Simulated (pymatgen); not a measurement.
# Na₂RuO₃: X-ray and neutron lines compared

Na₂RuO₃ (space group C2/m, No. 12), with a = 5.356 Å, b = 9.410 Å, c = 5.565 Å and β = 109.0° (computed by DFT). The two patterns below are simulations from the same structure, for Cu Kα radiation (1.5418 Å) and neutrons of 1.225 Å (without magnetic scattering). The axis Q = 4π sin θ/λ doesn’t depend on the wavelength, so lines of the same planes stand at the same place.

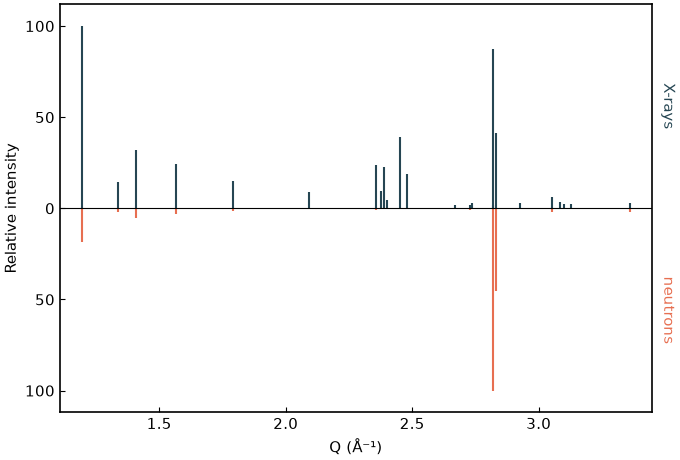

In the range that both cover, (001) (d = 5.263 Å) is the strongest line with X-rays and (131) (d = 2.230 Å) with neutrons. (001) goes from 100 % with X-rays to 18 % with neutrons. X-rays scatter from electrons, so Ru with 44 of them outweighs O with 8, and the atoms' scattering falls off towards high Q. Neutrons scatter from nuclei, without such a fall-off, and with scattering lengths that have nothing to do with the number of electrons: 7.0 fm for Ru, 3.6 fm for Na and 5.8 fm for O. The X-ray pattern was computed with B factors of 0.7 to 1.0 Å², the neutron pattern with the atoms at rest. Both patterns are scaled to their strongest line in the range shown; lines under about 0.5 % are missing.

Measured cost of the runs behind these results (pymatgen, Na2RuO3), all on 1 thread of Intel Xeon 6975P-C (Granite Rapids), shared host:

| run | wall time |
| --- | --- |
| X-ray powder pattern | 1.2 s |
| neutron powder pattern | 1.3 s |
